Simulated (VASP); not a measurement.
# A VASP study of VO2 (PBEsol + U): structure first, properties next, part 4 of 14

Wanted: the relaxed cell of VO2 and its properties. The start is a cell from a database of measured crystal structures.

VASP 6.6.1, plane waves and PAW; the level of theory is named at each step.

So far, gap on the k-mesh (eV): step 2 (magnetic order: ferromagnetic) 1.48; step 3 (magnetic order: antiferromagnetic within the cell) 1.76.

The database entry behind the starting cell differs from later determinations by our own check (a about 0.6 % short), so it need not match the best structure at ambient conditions.

**5. Magnetic order: antiferromagnetic, q = (1/2, 1/2, 1/2)**

Level of this step: PBEsol, DFT+U (V d 5 eV), spin-polarised from an antiferromagnetic start; plane waves and PAW (V_sv, O) (VASP).

Next, a pattern with opposite moments, which needs a doubled cell; q is given in the reciprocal vectors of the primitive cell.

Input file INCAR:

```
SYSTEM = VO2
PREC = Accurate
ENCUT = 520
EDIFF = 1E-06
NELM = 100
ISMEAR = 0
SIGMA = 0.05
LREAL = .FALSE.
ALGO = Normal
GGA = PS
NBANDS = 68
ISPIN = 2
MAGMOM = 2 -2 2 -2 0 0 0 0 0 0 0 0
LDAU = .TRUE.
LDAUTYPE = 2
LDAUL = 2 -1
LDAUU = 5 0
LDAUJ = 0 0
LDAUPRINT = 1
LASPH = .TRUE.
LMAXMIX = 4
LORBIT = 11
LWAVE = .FALSE.
LCHARG = .FALSE.
KPAR = 8
ISIF = 2
```

Input file POSCAR:

```
VO2
1.0
   -4.5300000000      0.0000000000     -2.8690000000
    0.0000000000     -4.5300000000      2.8690000000
   -4.5300000000      0.0000000000      2.8690000000
V O
4 8
Direct
    0.0000000000      0.0000000000      0.0000000000
    0.5000000000      0.0000000000      0.5000000000
    0.2500000000      0.5000000000      0.2500000000
    0.7500000000      0.5000000000      0.7500000000
    0.6950000000      0.6950000000      0.0000000000
    0.1950000000      0.6950000000      0.5000000000
    0.2500000000      0.1950000000      0.5550000000
    0.7500000000      0.1950000000      0.0550000000
    0.3050000000      0.3050000000      0.0000000000
    0.8050000000      0.3050000000      0.5000000000
    0.2500000000      0.8050000000      0.9450000000
    0.7500000000      0.8050000000      0.4450000000
```

Input file KPOINTS:

```
Automatic mesh
0
Gamma
5 5 5
0 0 0
```

The projector-augmented-wave data sets are V_sv and O (PBE family, release 64).

On the command line:

```sh
mpirun -np 8 vasp_std
```

What it wrote:

```text
[... set-up lines as in an earlier step ...]
 entering main loop
       N       E                     dE             d eps       ncg     rms          rms(c)
DAV:   1     0.143091665010E+04    0.14309E+04   -0.55217E+04  4904   0.163E+03
DAV:   2     0.266708256252E+02   -0.14042E+04   -0.13161E+04  5084   0.523E+02
DAV:   3    -0.119671740934E+03   -0.14634E+03   -0.14315E+03  5380   0.175E+02
DAV:   4    -0.123236336628E+03   -0.35646E+01   -0.35356E+01  5936   0.269E+01
DAV:   5    -0.123282345320E+03   -0.46009E-01   -0.45882E-01  5680   0.330E+00    0.694E+01
DAV:   6    -0.925587254480E+02    0.30724E+02   -0.15921E+02  6300   0.822E+01    0.260E+01
DAV:   7    -0.923575594882E+02    0.20117E+00   -0.46737E+01  5700   0.511E+01    0.278E+01
DAV:   8    -0.924057342573E+02   -0.48175E-01   -0.43073E+00  5384   0.136E+01    0.142E+01
DAV:   9    -0.922661616213E+02    0.13957E+00   -0.15311E+00  5816   0.106E+01    0.356E+00
DAV:  10    -0.924324958777E+02   -0.16633E+00   -0.40545E-01  5000   0.441E+00    0.267E+00
DAV:  11    -0.924621210679E+02   -0.29625E-01   -0.48408E-02  5260   0.164E+00    0.681E-01
DAV:  12    -0.924628153417E+02   -0.69427E-03   -0.72684E-03  5012   0.545E-01    0.315E-01
DAV:  13    -0.924629796341E+02   -0.16429E-03   -0.99844E-04  5336   0.225E-01    0.150E-01
DAV:  14    -0.924632100438E+02   -0.23041E-03   -0.31615E-04  4944   0.170E-01    0.640E-02
DAV:  15    -0.924632315734E+02   -0.21530E-04   -0.78666E-05  5160   0.495E-02    0.319E-02
DAV:  16    -0.924632335658E+02   -0.19924E-05   -0.45666E-05  4936   0.302E-02    0.222E-02
DAV:  17    -0.924632349761E+02   -0.14103E-05   -0.42869E-06  4072   0.129E-02    0.101E-02
DAV:  18    -0.924632356504E+02   -0.67428E-06   -0.22715E-06  3668   0.104E-02
   1 F= -.92463236E+02 E0= -.92463236E+02  d E =-.302257E-15  mag=     0.0000
```

Run time: 82 s. Hardware: 8 MPI ranks of AMD EPYC 7R43, shared host; peak memory 3 GiB; 10 min of CPU time.

OUTCAR, selected parts (step 5):

```text
   ENCUT  =  520.0 eV  38.22 Ry    6.18 a.u.   9.97  9.97  9.97*2*pi/ulx,y,z

   NELECT =     100.0000    total number of electrons

atom =   1  type =  1  l = 2

 onsite density matrix

spin component  1

  0.5146 -0.0000  0.2716 -0.0000 -0.0000
 -0.0000  0.2374  0.0000 -0.0972  0.0000
  0.2716  0.0000  0.7650  0.0000  0.0000
 -0.0000 -0.0972  0.0000  0.2374  0.0000
 -0.0000  0.0000  0.0000  0.0000  0.1383

spin component  2

  0.2433 -0.0000 -0.1100 -0.0000  0.0000
 -0.0000  0.2095  0.0000 -0.0982 -0.0000
 -0.1100  0.0000  0.1370 -0.0000  0.0000
 -0.0000 -0.0982 -0.0000  0.2095 -0.0000
  0.0000 -0.0000  0.0000 -0.0000  0.1090

 occupancies and eigenvectors

  o =  0.0679  v =  0.0000  0.0000  0.0000  0.0000  0.0000  0.5315 -0.0000  0.8471  0.0000 -0.0000      0.0000  0.0000  0.0000  0.0000  0.0000  0.0000  0.0000  0.0000  0.0000  0.0000
  o =  0.1090  v =  0.0000  0.0000  0.0000  0.0000  0.0000  0.0000  0.0000  0.0000  0.0000  1.0000      0.0000  0.0000  0.0000  0.0000  0.0000  0.0000  0.0000  0.0000  0.0000  0.0000
  o =  0.1113  v =  0.0000  0.0000  0.0000  0.0000  0.0000  0.0000  0.7071 -0.0000  0.7071 -0.0000      0.0000  0.0000  0.0000  0.0000  0.0000  0.0000  0.0000  0.0000  0.0000  0.0000
  o =  0.1383  v = -0.0000  0.0000  0.0000 -0.0000 -1.0000  0.0000  0.0000  0.0000  0.0000  0.0000      0.0000  0.0000  0.0000  0.0000  0.0000  0.0000  0.0000  0.0000  0.0000  0.0000
  o =  0.1402  v =  0.0000  0.7071  0.0000  0.7071  0.0000  0.0000  0.0000  0.0000  0.0000  0.0000      0.0000  0.0000  0.0000  0.0000  0.0000  0.0000  0.0000  0.0000  0.0000  0.0000
  o =  0.3077  v =  0.0000  0.0000  0.0000  0.0000  0.0000  0.0000  0.7071  0.0000 -0.7071 -0.0000      0.0000  0.0000  0.0000  0.0000  0.0000  0.0000  0.0000  0.0000  0.0000  0.0000
  o =  0.3123  v =  0.0000  0.0000  0.0000  0.0000  0.0000 -0.8471  0.0000  0.5315  0.0000  0.0000      0.0000  0.0000  0.0000  0.0000  0.0000  0.0000  0.0000  0.0000  0.0000  0.0000
  o =  0.3346  v =  0.0000  0.7071 -0.0000 -0.7071  0.0000  0.0000  0.0000  0.0000  0.0000  0.0000      0.0000  0.0000  0.0000  0.0000  0.0000  0.0000  0.0000  0.0000  0.0000  0.0000
  o =  0.3407  v =  0.8422  0.0000 -0.5391  0.0000 -0.0000  0.0000  0.0000  0.0000  0.0000  0.0000      0.0000  0.0000  0.0000  0.0000  0.0000  0.0000  0.0000  0.0000  0.0000  0.0000
  o =  0.9388  v = -0.5391  0.0000 -0.8422  0.0000 -0.0000  0.0000  0.0000  0.0000  0.0000  0.0000      0.0000  0.0000  0.0000  0.0000  0.0000  0.0000  0.0000  0.0000  0.0000  0.0000

atom =   2  type =  1  l = 2

 onsite density matrix

spin component  1

  0.2433 -0.0000 -0.1100  0.0000  0.0000
 -0.0000  0.2095  0.0000 -0.0982 -0.0000
 -0.1100  0.0000  0.1370 -0.0000  0.0000
  0.0000 -0.0982 -0.0000  0.2095 -0.0000
  0.0000 -0.0000  0.0000 -0.0000  0.1090

spin component  2

 occupancies and eigenvectors

  o =  0.0679  v =  0.5315 -0.0000  0.8471 -0.0000 -0.0000  0.0000  0.0000  0.0000  0.0000  0.0000      0.0000  0.0000  0.0000  0.0000  0.0000  0.0000  0.0000  0.0000  0.0000  0.0000
  o =  0.1090  v =  0.0000  0.0000  0.0000 -0.0000  1.0000  0.0000  0.0000  0.0000  0.0000  0.0000      0.0000  0.0000  0.0000  0.0000  0.0000  0.0000  0.0000  0.0000  0.0000  0.0000
  o =  0.1113  v =  0.0000 -0.7071 -0.0000 -0.7071  0.0000  0.0000  0.0000  0.0000  0.0000  0.0000      0.0000  0.0000  0.0000  0.0000  0.0000  0.0000  0.0000  0.0000  0.0000  0.0000
  o =  0.1383  v =  0.0000  0.0000  0.0000  0.0000  0.0000 -0.0000  0.0000  0.0000 -0.0000 -1.0000      0.0000  0.0000  0.0000  0.0000  0.0000  0.0000  0.0000  0.0000  0.0000  0.0000
  o =  0.1402  v =  0.0000  0.0000  0.0000  0.0000  0.0000  0.0000 -0.7071 -0.0000 -0.7071 -0.0000      0.0000  0.0000  0.0000  0.0000  0.0000  0.0000  0.0000  0.0000  0.0000  0.0000
  o =  0.3077  v =  0.0000 -0.7071  0.0000  0.7071  0.0000  0.0000  0.0000  0.0000  0.0000  0.0000      0.0000  0.0000  0.0000  0.0000  0.0000  0.0000  0.0000  0.0000  0.0000  0.0000
[...]
o =  0.1383  v =  0.0000  0.0000  0.0000  0.0000  0.0000  0.0000  0.0000  0.0000 -0.0000 -1.0000      0.0000  0.0000  0.0000  0.0000  0.0000  0.0000  0.0000  0.0000  0.0000  0.0000
  o =  0.1402  v =  0.0000  0.0000  0.0000  0.0000  0.0000  0.0000  0.7071 -0.0000 -0.7071  0.0000      0.0000  0.0000  0.0000  0.0000  0.0000  0.0000  0.0000  0.0000  0.0000  0.0000
  o =  0.3077  v =  0.0000 -0.7071  0.0000 -0.7071  0.0000  0.0000  0.0000  0.0000  0.0000  0.0000      0.0000  0.0000  0.0000  0.0000  0.0000  0.0000  0.0000  0.0000  0.0000  0.0000
  o =  0.3123  v = -0.8471 -0.0000 -0.5315 -0.0000 -0.0000  0.0000  0.0000  0.0000  0.0000  0.0000      0.0000  0.0000  0.0000  0.0000  0.0000  0.0000  0.0000  0.0000  0.0000  0.0000
  o =  0.3346  v =  0.0000  0.0000  0.0000  0.0000  0.0000  0.0000 -0.7071 -0.0000 -0.7071 -0.0000      0.0000  0.0000  0.0000  0.0000  0.0000  0.0000  0.0000  0.0000  0.0000  0.0000
  o =  0.3407  v =  0.0000  0.0000  0.0000  0.0000  0.0000 -0.8422  0.0000 -0.5391  0.0000 -0.0000      0.0000  0.0000  0.0000  0.0000  0.0000  0.0000  0.0000  0.0000  0.0000  0.0000
  o =  0.9388  v =  0.0000  0.0000  0.0000  0.0000  0.0000 -0.5391 -0.0000  0.8422 -0.0000  0.0000      0.0000  0.0000  0.0000  0.0000  0.0000  0.0000  0.0000  0.0000  0.0000  0.0000

 E-fermi :   5.3733

 spin component 1
 k-point     1 :       0.0000    0.0000    0.0000
  band No.  band energies     occupation
    ...
     46       4.3125      1.00000
     47       4.3871      1.00000
     48       4.6154      1.00000
     49       4.6154      1.00000
     50       5.1065      1.00000
     51       7.2382      0.00000
     52       7.3565      0.00000
     53       7.3565      0.00000
     54       7.6112      0.00000
     55       7.9896      0.00000
    ...

 k-point     2 :       0.2000   -0.0000   -0.0000
  band No.  band energies     occupation
    ...
     46       4.2495      1.00000
     47       4.2995      1.00000
     48       4.3099      1.00000
     49       4.7445      1.00000
     50       4.9628      1.00000
     51       7.1551      0.00000
     52       7.4821      0.00000
     53       7.5244      0.00000
     54       7.6916      0.00000
     55       8.0512      0.00000
    ...

  Total        3.5575374      3.5575374     16.3514743      0.0000000      0.0000000      0.0000000
  in kB       48.4064366     48.4064366    222.4900281      0.0000000      0.0000000      0.0000000
  external PRESSURE =     106.4343004 kB  Pullay stress =       0.0000000 kB

 POSITION                                       TOTAL-FORCE (eV/Angst)
 -----------------------------------------------------------------------------------
      0.00000      0.00000      0.00000         0.000000      0.000000     -0.025653
     -4.53000      0.00000      0.00000         0.000000      0.000000     -0.025653
     -2.26500     -2.26500      1.43450         0.000000      0.000000     -0.025653
     -6.79500     -2.26500      1.43450         0.000000      0.000000     -0.025653
     -3.14835     -3.14835      0.00000        -0.743999     -0.743999      0.012827
     -3.14835     -3.14835      2.86900        -0.743999     -0.743999      0.012827
     -3.64665     -0.88335      1.43450         0.743999     -0.743999      0.012827
     -3.64665     -0.88335     -1.43450         0.743999     -0.743999      0.012827
     -1.38165     -1.38165      0.00000         0.743999      0.743999      0.012827
     -5.91165     -1.38165     -0.00000         0.743999      0.743999      0.012827
     -5.41335     -3.64665      4.30350        -0.743999      0.743999      0.012827
     -5.41335     -3.64665      1.43450        -0.743999      0.743999      0.012827
 -----------------------------------------------------------------------------------
    total drift:                                0.000000     -0.000000      0.000028

  FREE ENERGIE OF THE ION-ELECTRON SYSTEM (eV)
  ---------------------------------------------------
  free  energy   TOTEN  =       -92.4632356504 eV

  energy  without entropy=      -92.4632356504  energy(sigma->0) =      -92.46323565

 magnetization (x)
# of ion       s       p       d       tot
------------------------------------------
    1        0.006   0.009   0.982   0.996
    2       -0.006  -0.009  -0.982  -0.996
    3        0.006   0.009   0.982   0.996
    4       -0.006  -0.009  -0.982  -0.996
    5       -0.001  -0.017   0.000  -0.018
    6        0.001   0.017   0.000   0.018
    7       -0.001  -0.017   0.000  -0.018
    8        0.001   0.017   0.000   0.018
    9       -0.001  -0.017   0.000  -0.018
   10        0.001   0.017   0.000   0.018
   11       -0.001  -0.017   0.000  -0.018
   12        0.001   0.017   0.000   0.018
--------------------------------------------------
tot          0.000   0.000   0.000   0.000

[... 4 parts as in an earlier step ...]

[... 12 further parts left out ...]
```

This step gave:

```yaml
electronic_steps: 18
free_energy_toten: -92.4632 eV
fermi_energy: 5.373 eV
pressure: 10.64 GPa
valence_top_at_k: 0, 0, 0
conduction_bottom_at_k: 0, 0.4, 0
least_direct_gap_at_k: 0.4, 0, 0
gap_on_the_k_mesh: 1.795 eV
least_direct_gap_on_the_k_mesh: 1.979 eV
```

Force by atom:

```tsv
atom	x (eV/Å)	y (eV/Å)	z (eV/Å)	size
V1	0.00	0.00	-0.03	0.03
V2	0.00	0.00	-0.03	0.03
V3	0.00	0.00	-0.03	0.03
V4	0.00	0.00	-0.03	0.03
O5	-0.74	-0.74	0.01	1.05
O6	-0.74	-0.74	0.01	1.05
O7	0.74	-0.74	0.01	1.05
O8	0.74	-0.74	0.01	1.05
O9	0.74	0.74	0.01	1.05
O10	0.74	0.74	0.01	1.05
O11	-0.74	0.74	0.01	1.05
O12	-0.74	0.74	0.01	1.05
```

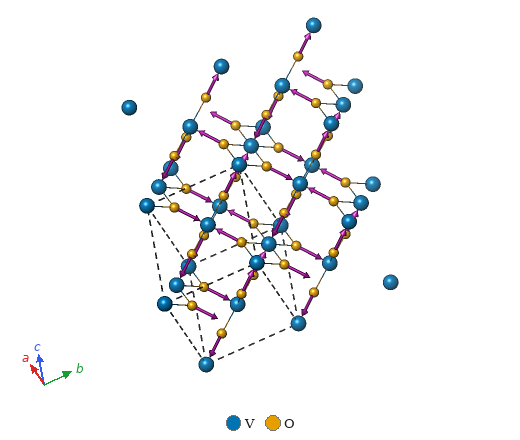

Force as arrows, the longest 1.05 eV/Å. Bonds to atoms that aren't drawn are left out. 1×2×2 cells are drawn. Some periodic images of atoms are drawn too.

The energy lies +2.7 meV an atom from the first pattern. The run ends antiferromagnetic with a largest moment of 1.00 μB, and the mesh shows a gap of 1.80 eV.

(Part 4 of 14 ends here.)

[Lines on the potential files, build, host, timing and source positions are cut from VASP's logs without a mark.]

[Logs are printed without paths, hosts, clocks, repeated set-up lines and the standing remarks that a program may print on its own settings, such as how far it seeks lower states.]

[Hosts, paths, dates, database ids (printed as entryN), source tags and the programs' standing remarks are cut or masked in the printed files.]

[A measured line is paired with the nearest computed mode of its activity, which favours agreement.]

[In band tables of VASP the shares of atoms and orbitals are scaled to a sum of 1 inside the atoms' spheres.]
